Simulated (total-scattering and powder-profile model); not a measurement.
# When intensities mislead: texture in CaMn₂Ge₂

CaMn₂Ge₂ (space group I4/mmm, No. 139); a = 4.170 Å and c = 10.880 Å. The lines were simulated for Cu Kα₁ and Kα₂ radiation, once for crystallites that point in all directions alike and once for a sample with a preferred orientation. Lines that stand closer than their width are drawn as one, and each pattern is scaled to its own strongest.

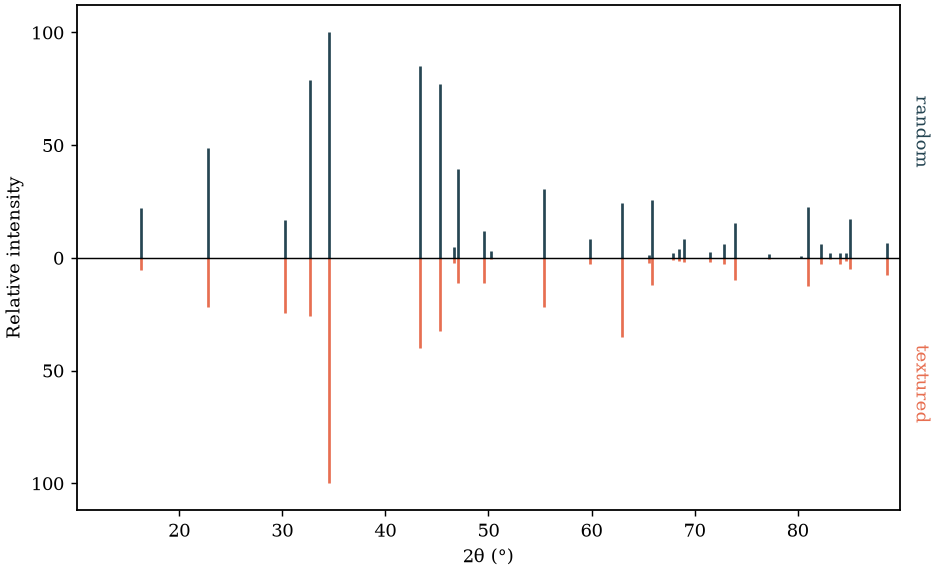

The clearest sign is the peak at 32.7°, (103): 79 % of the strongest in the random powder, 26 % in the textured one. The texture follows the March–Dollase function with parameter 0.5, under 1: crystallites lie mostly with (111) planes parallel to the sample's surface, as plates do, and reflections of planes near to them gain. All lines stay in place. Only the intensities mislead, for instance when they are used to find atomic positions or phase fractions.
